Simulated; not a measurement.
**V_Al-V_O (+1) in a 80-atom cell of Al2O3 (R-3c)**

One charge state (+1) of a complex in Al2O3 (R-3c), run in a cell of 80 host atoms with 1 Al and 1 O taken out.

Calculated with an electronic-structure code; plane-wave PAW DFT, PBEsol and LDA; relaxation and single points of a defect supercell at fixed charge in a uniform background.

### 1. Set-up

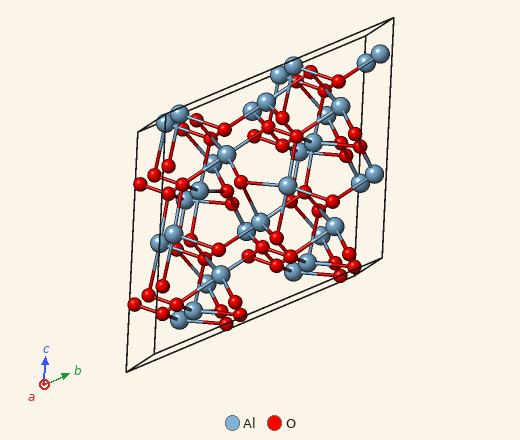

The starting structure, seen slightly off an axis (aluminium light blue, oxygen red). Some periodic images of atoms are drawn too.

The cell holds 78 atoms: 31 Al and 47 O. Its edges and angles: a = 10.280 Å, b = 10.280 Å, c = 10.280 Å, α = 55.3°, β = 55.3°, γ = 55.3°. It derives from Al2O3 (space group R-3c). Nearest the centre at fractional (0.526, 0.352, 0.449): O17 at 2.13 Å, O46 at 2.19 Å, O25 at 2.24 Å, Al51 at 2.24 Å, O19 at 2.24 Å, Al40 at 2.47 Å, Al52 at 2.69 Å, O15 at 2.75 Å. The cell carries charge +1.

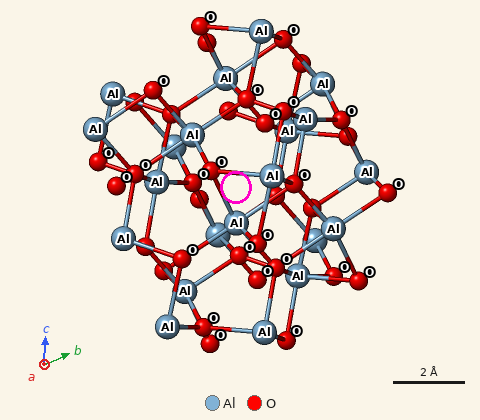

The atoms within 5 Å of the centre. A ring marks the centre wherever it is empty.

The host's dielectric constants go in as inputs: (3.30, 3.30, 3.26) for the electrons alone, (9.72, 9.72, 11.81) with the ions, computed on the host (DFPT, PBEsol).

The cell's shortest repeat is 9.5 Å.

The run is spin-polarised, with the moment locked to 2 μB.

### 2. Relaxation, PBEsol

Each atom starts 0.05 Å or so off its site in a random direction. Forces are taken at one point at (¼, ¼, ¼). The cell holds 1 electron fewer than the neutral one, with a uniform background that keeps it neutral on the whole. The moment is locked at 2 μB to get this spin state; other moments, where tried, are runs of their own.

Contents of qp1_M2.relax/input.yaml:

```yaml
crystal:
  lattice:
    - [4.77386743, 2.75619364, 8.67653806]
    - [-4.77386743, 2.75619364, 8.67653806]
    - [0.0, -5.51238729, 8.67653806]
  atoms:
    - { symbol: Al, position: [0.32396044, 0.32396044, 0.32396044] }
    - { symbol: Al, position: [0.07396044, 0.07396044, 0.07396044] }
    - { symbol: Al, position: [0.17603956, 0.17603956, 0.17603956] }
    - { symbol: O, position: [0.22207012, 0.02792988, 0.375] }
    - { symbol: O, position: [0.47207012, 0.125, 0.27792988] }
    - { symbol: O, position: [0.02792988, 0.375, 0.22207012] }
    - { symbol: O, position: [0.375, 0.22207012, 0.02792988] }
    - { symbol: O, position: [0.125, 0.27792988, 0.47207012] }
    - { symbol: O, position: [0.27792988, 0.47207012, 0.125] }
    - { symbol: Al, position: [0.32396044, 0.32396044, 0.82396044] }
    - { symbol: Al, position: [0.42603956, 0.42603956, 0.92603956] }
    - { symbol: Al, position: [0.07396044, 0.07396044, 0.57396044] }
    - { symbol: Al, position: [0.17603956, 0.17603956, 0.67603956] }
    - { symbol: O, position: [0.22207012, 0.02792988, 0.875] }
    - { symbol: O, position: [0.47207012, 0.125, 0.77792988] }
    - { symbol: O, position: [0.02792988, 0.375, 0.72207012] }
    - { symbol: O, position: [0.375, 0.22207012, 0.52792988] }
    - { symbol: O, position: [0.125, 0.27792988, 0.97207012] }
    - { symbol: O, position: [0.27792988, 0.47207012, 0.625] }
    - { symbol: Al, position: [0.32396044, 0.82396044, 0.32396044] }
    - { symbol: Al, position: [0.42603956, 0.92603956, 0.42603956] }
    - { symbol: Al, position: [0.07396044, 0.57396044, 0.07396044] }
    - { symbol: Al, position: [0.17603956, 0.67603956, 0.17603956] }
    - { symbol: O, position: [0.22207012, 0.52792988, 0.375] }
    - { symbol: O, position: [0.47207012, 0.625, 0.27792988] }
    - { symbol: O, position: [0.02792988, 0.875, 0.22207012] }
    - { symbol: O, position: [0.375, 0.72207012, 0.02792988] }
    - { symbol: O, position: [0.125, 0.77792988, 0.47207012] }
    - { symbol: O, position: [0.27792988, 0.97207012, 0.125] }
    - { symbol: Al, position: [0.32396044, 0.82396044, 0.82396044] }
    - { symbol: Al, position: [0.42603956, 0.92603956, 0.92603956] }
    - { symbol: Al, position: [0.07396044, 0.57396044, 0.57396044] }
    - { symbol: Al, position: [0.17603956, 0.67603956, 0.67603956] }
    - { symbol: O, position: [0.22207012, 0.52792988, 0.875] }
    - { symbol: O, position: [0.47207012, 0.625, 0.77792988] }
    - { symbol: O, position: [0.02792988, 0.875, 0.72207012] }
    - { symbol: O, position: [0.375, 0.72207012, 0.52792988] }
    - { symbol: O, position: [0.125, 0.77792988, 0.97207012] }
    - { symbol: O, position: [0.27792988, 0.97207012, 0.625] }
    - { symbol: Al, position: [0.82396044, 0.32396044, 0.32396044] }
    - { symbol: Al, position: [0.92603956, 0.42603956, 0.42603956] }
    - { symbol: Al, position: [0.57396044, 0.07396044, 0.07396044] }
    - { symbol: Al, position: [0.67603956, 0.17603956, 0.17603956] }
    - { symbol: O, position: [0.72207012, 0.02792988, 0.375] }
    - { symbol: O, position: [0.97207012, 0.125, 0.27792988] }
    - { symbol: O, position: [0.52792988, 0.375, 0.22207012] }
    - { symbol: O, position: [0.875, 0.22207012, 0.02792988] }
    - { symbol: O, position: [0.77792988, 0.47207012, 0.125] }
    - { symbol: Al, position: [0.82396044, 0.32396044, 0.82396044] }
    - { symbol: Al, position: [0.92603956, 0.42603956, 0.92603956] }
    - { symbol: Al, position: [0.57396044, 0.07396044, 0.57396044] }
    - { symbol: Al, position: [0.67603956, 0.17603956, 0.67603956] }
    - { symbol: O, position: [0.72207012, 0.02792988, 0.875] }
    - { symbol: O, position: [0.97207012, 0.125, 0.77792988] }
    - { symbol: O, position: [0.52792988, 0.375, 0.72207012] }
    - { symbol: O, position: [0.875, 0.22207012, 0.52792988] }
    - { symbol: O, position: [0.625, 0.27792988, 0.97207012] }
    - { symbol: O, position: [0.77792988, 0.47207012, 0.625] }
    - { symbol: Al, position: [0.82396044, 0.82396044, 0.32396044] }
    - { symbol: Al, position: [0.92603956, 0.92603956, 0.42603956] }
    - { symbol: Al, position: [0.57396044, 0.57396044, 0.07396044] }
    - { symbol: Al, position: [0.67603956, 0.67603956, 0.17603956] }
    - { symbol: O, position: [0.72207012, 0.52792988, 0.375] }
    - { symbol: O, position: [0.97207012, 0.625, 0.27792988] }
    - { symbol: O, position: [0.52792988, 0.875, 0.22207012] }
    - { symbol: O, position: [0.875, 0.72207012, 0.02792988] }
    - { symbol: O, position: [0.625, 0.77792988, 0.47207012] }
    - { symbol: O, position: [0.77792988, 0.97207012, 0.125] }
    - { symbol: Al, position: [0.82396044, 0.82396044, 0.82396044] }
    - { symbol: Al, position: [0.92603956, 0.92603956, 0.92603956] }
    - { symbol: Al, position: [0.57396044, 0.57396044, 0.57396044] }
    - { symbol: Al, position: [0.67603956, 0.67603956, 0.67603956] }
    - { symbol: O, position: [0.72207012, 0.52792988, 0.875] }
    - { symbol: O, position: [0.97207012, 0.625, 0.77792988] }
    - { symbol: O, position: [0.52792988, 0.875, 0.72207012] }
    - { symbol: O, position: [0.875, 0.72207012, 0.52792988] }
    - { symbol: O, position: [0.625, 0.77792988, 0.97207012] }
    - { symbol: O, position: [0.77792988, 0.97207012, 0.625] }
  host:
    repeats: [2, 2, 2]
    atoms:
      - { symbol: Al, position: [0.64792089, 0.64792089, 0.64792089] }
      - { symbol: Al, position: [0.85207911, 0.85207911, 0.85207911] }
      # ... 8 more atoms of the perfect host
total_charge: 1
basis:
  ecutwfc: 420
  xc_grid: 2
hamiltonian:
  xc: pbesol
kpoints:
  mp_grid: { grid: [1, 1, 1], shift: [0.25, 0.25, 0.25] }
magnetization:
  spin_polarized: true
  initial_magnetization: 2
  spin_locking: { lock_magnetization: hard }
scf:
  occupations: { method: fixed }
  max_iter: 60
output:
  forces: true
  charged_corrections:
    epsilon: [3.3, 3.3, 3.26]
    static_epsilon: [9.72, 9.72, 11.81]
    defect_position: [0.525524, 0.35206, 0.448988]
relax:
  f_tol: 0.02
  max_steps: 80
  random_displacement: { amplitude: 0.05, seed: 653 }
checkpoint:
  write: "../qp1_M2.relax.run"
  compress: false
  write_wavefunctions: true
  write_every: 100000
```

Launch:

```bash
$ dft run input.yaml --threads 4 --pin off --max-ram 6594MiB --backend cpu --events-out ev --progress --plain --runs-dir out
```

Numbers of over 12 decimals in the logs are rounded to 6 here.

What it wrote:

```text
[... repeated set-up lines and file paths are left out, and long positions are rounded to six places ...]
Engine: dft, aarch64-unknown-linux-gnu
Pseudopotentials: kind: paw
Pseudopotential: Al, paw, valence charge 3, recommended cutoff 420 eV (normal), Al.paw
Pseudopotential: O, paw, valence charge 6, recommended cutoff 420 eV (normal), O.paw
Functional definition: PBEsol
  exchange = pbesol_x
  correlation = pbesol_c
Crystal: 78 atoms, lattice volume = 684.980 Å³
Basis set: ecut = 420 eV, 13367 PW (Γ), exchange–correlation on 144×144×144 points (8 copies of the dense FFT grid, shifted against one another)
Bands: 266, of which v1, the nominal top of the filled ones, is band 187 counted from 1 (186 counted from 0)
Symmetry: 1 space group operations
k-points: 1
Non-local potential: Al, projectors of the file, l = 0: 2, l = 1: 2, l = 2: 1
Non-local potential: O, projectors of the file, l = 0: 2, l = 1: 2, l = 2: 1
PAW form: soft (Blöchl's): semilocal exchange-correlation on the pseudo side does not see the compensation charge
PAW frozen core: Al, regenerated for the run's functional, and the local potential with it (the file was generated under x = pbe(κ = 0.804, μ = 0.219515), c = pbe(β = 0.066725))
PAW frozen core: O, regenerated for the run's functional, and the local potential with it (the file was generated under x = pbe(κ = 0.804, μ = 0.219515), c = pbe(β = 0.066725))
PAW one-centre angular grid: Al, 110 points (default); XC on 64 Gauss nodes
PAW one-centre angular grid: O, 110 points (default); XC on 64 Gauss nodes
Initial density: superposition of atomic densities (chi_scale 0.1, normalization cell, long waves kept (reshape's long-wave potential 0.16 eV rms))
Starting moments: Σ|m| = 2 μB on 78 of 78 sites
Initial wavefunctions: pseudopotential atomic-orbital guess
Functional: x = pbesol(κ = 0.804, μ = 0.123457), c = pbesol(β = 0.046)
SCF iter   1: F=—  HF=-42768.345795 eV  |F-HF|=—  |Δ(HF+E_count)|=         —  Δρ=6.43e-2 (↑6.04e-2 ↓6.43e-2)  dr2=1.02e2  dr2_m=1.42e0  M=2.000 μB ∫|m|=2.039 μB  β_m=0.30  ethr=3.10e-3  ⟨swp⟩=5.0  Hψ=1596  notcnv=0  defer=152
preconditioner: auto → Resta (q_TF=auto, 2.467 Å⁻¹)  ε∞=3.3  [insulator: Δε(μ)=0.506 eV  Ē_g=18.004 eV  n_scr=174 (ndim 8)  ℏωp=27.4 eV  f_vac=0.000  ε∞_Penn≈3.3]
spin=Collinear: Resta preconditioning applied to the charge; magnetization (m = ρ↑ − ρ↓) channel mixes plain (no charge-response kernel on spin).
SCF iter   2: F=—  HF=-42745.698572 eV  |F-HF|=—  |Δ(HF+E_count)|=    2.26e1  Δρ=3.64e-2 (↑3.00e-2 ↓3.64e-2)  dr2=3.02e1  dr2_m=8.33e-1  M=2.000 μB ∫|m|=2.046 μB  β_m=0.40  ethr=3.10e-3  ⟨swp⟩=3.0  Hψ=910  notcnv=0  defer=154
SCF iter   3: F=—  HF=-42741.923540 eV  |F-HF|=—  |Δ(HF+E_count)|=    3.78e0  Δρ=3.91e-2 (↑1.82e-2 ↓3.91e-2)  dr2=2.22e1  dr2_m=1.25e0  M=2.000 μB ∫|m|=2.135 μB  β_m=0.35  ethr=3.10e-3  ⟨swp⟩=3.0  Hψ=853  notcnv=0  defer=154
SCF iter   4: F=—  HF=-42739.511665 eV  |F-HF|=—  |Δ(HF+E_count)|=    2.41e0  Δρ=2.73e-2 (↑1.22e-2 ↓2.73e-2)  dr2=7.65e0  dr2_m=8.48e-1  M=2.000 μB ∫|m|=2.126 μB  β_m=0.40  ethr=3.10e-3  ⟨swp⟩=2.5  Hψ=844  notcnv=0  defer=152
SCF iter   5: F=—  HF=-42738.721815 eV  |F-HF|=—  |Δ(HF+E_count)|=   7.90e-1  Δρ=1.74e-2 (↑8.75e-3 ↓1.74e-2)  dr2=3.02e0  dr2_m=3.80e-1  M=2.000 μB ∫|m|=2.118 μB  β_m=0.50  ethr=2.04e-3  ⟨swp⟩=2.0  Hψ=621  notcnv=0  defer=153
SCF iter   6: F=—  HF=-42738.948786 eV  |F-HF|=—  |Δ(HF+E_count)|=   2.27e-1  Δρ=2.65e-2 (↑5.04e-3 ↓2.65e-2)  dr2=7.48e0  dr2_m=8.41e-1  M=2.000 μB ∫|m|=2.199 μB  β_m=0.37  ethr=8.07e-4  ⟨swp⟩=3.0  Hψ=710  notcnv=0  defer=154  recentre
SCF iter   7: F=—  HF=-42738.538893 eV  |F-HF|=—  |Δ(HF+E_count)|=   4.10e-1  Δρ=1.55e-2 (↑2.67e-3 ↓1.55e-2)  dr2=2.70e0  dr2_m=3.10e-1  M=2.000 μB ∫|m|=2.165 μB  β_m=0.31  ethr=8.07e-4  ⟨swp⟩=2.0  Hψ=645  notcnv=0  defer=154
SCF iter   8: F=—  HF=-42738.432931 eV  |F-HF|=—  |Δ(HF+E_count)|=   1.06e-1  Δρ=6.83e-3 (↑1.15e-3 ↓6.83e-3)  dr2=4.35e-1  dr2_m=7.88e-2  M=2.000 μB ∫|m|=2.156 μB  β_m=0.30  ethr=7.22e-4  ⟨swp⟩=2.0  Hψ=473  notcnv=0  defer=151
SCF iter   9: F=—  HF=-42738.415589 eV  |F-HF|=—  |Δ(HF+E_count)|=   1.73e-2  Δρ=4.96e-3 (↑6.92e-4 ↓4.96e-3)  dr2=2.24e-1  dr2_m=4.14e-2  M=2.000 μB ∫|m|=2.156 μB  β_m=0.58  ethr=1.16e-4  ⟨swp⟩=1.5  Hψ=468  notcnv=0  defer=151
SCF iter  10: F=—  HF=-42738.417948 eV  |F-HF|=—  |Δ(HF+E_count)|=   2.36e-3  Δρ=1.00e-2 (↑6.23e-4 ↓1.00e-2)  dr2=9.04e-1  dr2_m=1.48e-1  M=2.000 μB ∫|m|=2.154 μB  β_m=0.39  ethr=5.99e-5  ⟨swp⟩=2.5  Hψ=675  notcnv=0  defer=154  recentre
SCF iter  11: F=—  HF=-42738.401581 eV  |F-HF|=—  |Δ(HF+E_count)|=   1.64e-2  Δρ=1.96e-3 (↑2.98e-4 ↓1.96e-3)  dr2=3.22e-2  dr2_m=6.50e-3  M=2.000 μB ∫|m|=2.158 μB  β_m=0.42  ethr=5.99e-5  ⟨swp⟩=2.0  Hψ=473  notcnv=0  defer=153
SCF iter  12: F=—  HF=-42738.400399 eV  |F-HF|=—  |Δ(HF+E_count)|=   1.18e-3  Δρ=1.06e-3 (↑1.31e-4 ↓1.06e-3)  dr2=9.38e-3  dr2_m=1.84e-3  M=2.000 μB ∫|m|=2.159 μB  β_m=0.47  ethr=8.61e-6  ⟨swp⟩=2.0  Hψ=612  notcnv=0  defer=154
SCF iter  13: F=—  HF=-42738.400390 eV  |F-HF|=—  |Δ(HF+E_count)|=   9.72e-6  Δρ=4.70e-4 (↑7.50e-5 ↓4.70e-4)  dr2=1.04e-3  dr2_m=4.13e-4  M=2.000 μB ∫|m|=2.160 μB  β_m=0.72  ethr=2.51e-6  ⟨swp⟩=2.0  Hψ=529  notcnv=0  defer=149
[...]
relax step   2: F+E_penalty+E_count = -42741.23123633 eV  Δ(F+E_penalty+E_count) = -2.831e0 eV  max|allowed force component| = 1.789e0 eV/Å  Δτ_max = 0.1372 Å  (13 SCF iters, dr2 threshold 1.00e-4 eV, accepted)
relax step   3: F+E_penalty+E_count = -42742.69304228 eV  Δ(F+E_penalty+E_count) = -1.462e0 eV  max|allowed force component| = 4.142e-1 eV/Å  Δτ_max = 0.1565 Å  (23 SCF iters, dr2 threshold 1.00e-4 eV, accepted)
relax step   4: F+E_penalty+E_count = -42742.74724817 eV  Δ(F+E_penalty+E_count) = -5.421e-2 eV  max|allowed force component| = 4.124e-1 eV/Å  Δτ_max = 0.0685 Å  (21 SCF iters, dr2 threshold 1.07e-5 eV, accepted)
relax step   5: F+E_penalty+E_count = -42742.80242080 eV  Δ(F+E_penalty+E_count) = -5.517e-2 eV  max|allowed force component| = 6.482e-2 eV/Å  Δτ_max = 0.0247 Å  (17 SCF iters, dr2 threshold 1.06e-5 eV, accepted)
relax step   6: F+E_penalty+E_count = -42742.80428492 eV  Δ(F+E_penalty+E_count) = -1.864e-3 eV  max|allowed force component| = 2.467e-2 eV/Å  Δτ_max = 0.0071 Å  (16 SCF iters, accepted)
[...]
relax step   7: F+E_penalty+E_count = -42742.80455283 eV  Δ(F+E_penalty+E_count) = -2.679e-4 eV  max|allowed force component| = 1.841e-2 eV/Å  Δτ_max = 0.0026 Å  (15 SCF iters, accepted)
NSCF: frozen V_eff on 1 k-points
the band table was solved once a step of the walk had ended and its energy, with any forces and stress, was formed, with the checks that follow a solve (2830 applications of the Hamiltonian). They found nothing against the state; [...]
SCF converged after 15 iterations
Stability checked in part: among states of this total moment the steps that led to this state did not find it unstable. No probe was made; neither looks for a lower state of another moment (fixed_total_moment; see scf.lower_state_search)
Magnetization: 2.0000 μB (188.0000 up, 186.0000 down)
Absolute magnetization: 2.1526 μB (∫|ρ↑−ρ↓|, with the PAW one-centre terms)
Spin contamination: 0.0038 ħ² per cell (⟨S²⟩ above its minimum at these occupations)
Per-site moments (μB) at R_I (Å): [(-0.0014546, 0.770255), (-0.00011767, 0.761767), (-1.71147857447239e-5, 0.758325), [... 75 left out ...]
Free energy (F): -42742.804553 eV
Harris-Foulkes:  -42742.804553 eV  (|F-HF|=2.30e-9)
Internal energy: -42742.804553 eV  (E = F + TS)
E sigma→0 (E₀):  -42742.804553 eV
Fermi energy:    7.453511 (↑ 7.234841, ↓ 7.453511) eV
--- Per-component energies (eV) ---
  E_band       = 303.647309
  E_kinetic    = 9192.811149
  E_local      = -16297.683485  (includes V_loc(G=0)·N_el)
  E_nonlocal   = 2556.005074
  E_hartree    = 6033.809787
  E_xc         = -4716.006093
  E_vxc        = -5393.605859  (∫ρ·V_xc dr)
  E_paw        = -21284.300683  (= ΣΔE_a)
  E_vpaw       = -1821.617364  (= ΣTr[D̂ρ^β])
  E_aug_tail   = 0.118232  (compensation charges beyond the density's cutoff)
  E_ewald      = -18229.810375
  E_core_change = 2.251842  (= ΣΔE_core)
  E_smearing   = -0.000000  (= −TS)
  E_closure    = -0.000000  (closes the sum)
  E_deformation_potential = 18.072447  (in the stress; not in F)
  Σ components = -42742.804553   (vs F -42742.804553, Δ=0.00e0)
--- Forces (eV/Å), atoms counted from 1 ---
  atom   1  Al    -0.00595155    -0.00174512     0.00379155
  atom   2  Al    -0.00064010    -0.00228654    -0.00200606
  [... 12 atoms left out ...]
  atom  15  O     -0.00320710     0.00229784     0.00264972
  [... 1 atom left out ...]
  atom  17  O     -0.00262957    -0.00155721    -0.00247472
  [... 1 atom left out ...]
  atom  19  O     -0.00691179    -0.00498304     0.00080167
  [... 4 atoms left out ...]
  atom  24  O     -0.00590219    -0.00347249     0.00419756
  atom  25  O     -0.00036338     0.00466596     0.00008863
  [... 14 atoms left out ...]
  atom  40  Al    -0.00101728     0.00046198    -0.00202202
  [... 5 atoms left out ...]
  atom  46  O      0.00695389     0.00058302     0.00204227
  [... 1 atom left out ...]
  atom  48  O     -0.00054224     0.00230857     0.00000018
  [... 2 atoms left out ...]
  atom  51  Al     0.00556370    -0.00087653    -0.00028061
  atom  52  Al     0.00212106     0.00003803     0.00061700
  [... 26 atoms left out ...]
  max |Σ_I F_I| component: 8.87e-6 eV/Å
--- Charged-cell corrections in eV (Makov–Payne, q = +1.000 e, ε = [9.720, 9.720, 11.810]) ---
  F (periodic)     = -42742.804553  (uncorrected; the corrections below are reported, never added to it)
  E_corr1          = +0.227441  (monopole, q²α_M/2ε̄L, of the cell on which ε is isotropic)
  F Makov-Payne    = -42742.577112  (F + E_corr1; no measured alignment; for a localised charge, not one spread in a band: unchecked)
  no potential alignment in this run, which stands beside a crystal: run the host's input off dft write-host-input, and read the two finished runs by dft place-levels (neither reads a slab, a wire or a sheet, whose cell leaves a vacuum)
--- Band table (eV) ---
  k-point 0 ↑: bands = ["-11.9257", "-11.4118", "-11.1034", "-10.9795", [... 258 left out ...] "20.1053", "20.1459", "20.1828", "20.2147"]
  k-point 0 ↓: bands = ["-11.8946", "-11.3790", "-11.0886", "-10.9422", [... 258 left out ...] "20.1210", "20.1627", "20.2013", "20.2285"]
--- Relaxed structure (7 steps of the walk, 7 accepted, 0 SCFs on fresh bases) ---
  F+E_penalty+E_count = -42742.80455283 eV   max|allowed force component| = 1.841e-2 eV/Å
  atoms:
    - { symbol: Al, position: [0.331214, 0.327265, 0.330149] }
    - { symbol: Al, position: [0.072889, 0.075322, 0.073068] }
    [... 12 atoms left out ...]
    - { symbol: O, position: [0.475924, 0.130149, 0.765904] }
    [... 1 atom left out ...]
    - { symbol: O, position: [0.373506, 0.206705, 0.532934] }
    [... 1 atom left out ...]
    - { symbol: O, position: [0.258899, 0.478719, 0.638675] }
    [... 4 atoms left out ...]
    - { symbol: O, position: [0.206298, 0.532111, 0.372649] }
    - { symbol: O, position: [0.473078, 0.643476, 0.260441] }
    [... 14 atoms left out ...]
    - { symbol: Al, position: [0.849333, 0.332911, 0.304802] }
    [... 5 atoms left out ...]
    - { symbol: O, position: [0.531311, 0.369900, 0.214271] }
    [... 1 atom left out ...]
    - { symbol: O, position: [0.777890, 0.469228, 0.127443] }
    [... 2 atoms left out ...]
    - { symbol: Al, position: [0.560411, 0.062311, 0.582226] }
    - { symbol: Al, position: [0.679022, 0.166784, 0.694109] }
    [... 26 atoms left out ...]
```

The job ended after 3 min (4 threads of Arm Neoverse V2, shared host; peak memory 2.2 GiB; 12 min of CPU time).

(Continued in part 2 of 2.)

[Logs are printed without paths, hosts, clocks, repeated set-up lines and the standing remarks that a program may print on its own settings, such as how far it seeks lower states.]

[Hosts, paths, dates, database ids (printed as entryN), source tags and the programs' standing remarks are cut or masked in the printed files.]

[A defect's name tells the site on which it was built; relaxed atoms can leave that site.]

[For some hosts the program warned that the k-mesh of the response run may be too coarse for force constants and the static dielectric constant; such warnings are not shown here.]
